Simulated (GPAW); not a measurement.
# Nb: how losses change with momentum transfer

Nb in the cubic space group Im3̄m; a = 3.328 Å. GPAW computed the loss function with PBE in the random-phase approximation, with local fields, on 18 × 18 × 18 k-points and with Lorentzian lines of 0.30 eV full width. Each curve belongs to one momentum that the fast electron hands over, and is widened by a Gaussian of 0.8 eV, much as a spectrometer would do.

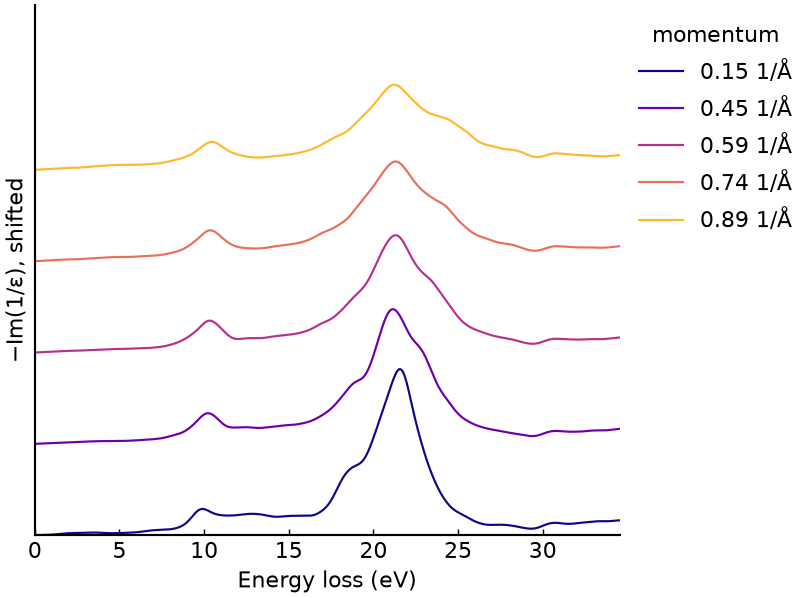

| momentum (1/Å) | highest point (eV) | its height |
| --- | --- | --- |
| 0.15 | 21.6 | 3.54 |
| 0.45 | 21.2 | 2.87 |
| 0.59 | 21.3 | 2.50 |
| 0.74 | 21.3 | 2.13 |
| 0.89 | 21.2 | 1.82 |

The highest point hardly moves, staying within 0.4 eV, while its height goes from 3.54 to 1.82. A lower peak shifts from 9.9 to 10.5 eV. The momentum points along a face diagonal of the cube.

The run also holds a curve at 1.19 1/Å, not shown here.

Wall times in the study that this comes from, which may hold more runs than are used here (GPAW, PBE, Nb, 1 atom, cutoff 500 eV), all on 1 thread of Intel Xeon at 2.50GHz (Skylake/Cascade Lake), shared host:

| run | k-mesh | local-field cutoff | wall time |
| --- | --- | --- | --- |
| SCF | 9×9×9 | – | 13 s |
| states at fixed density | 18×18×18 | – | 2.2 min |
| loss spectrum | 18×18×18 | 50 eV | 6.3 min |

Each time is that of one step. Some steps read the files of earlier runs, which need not all be listed here.
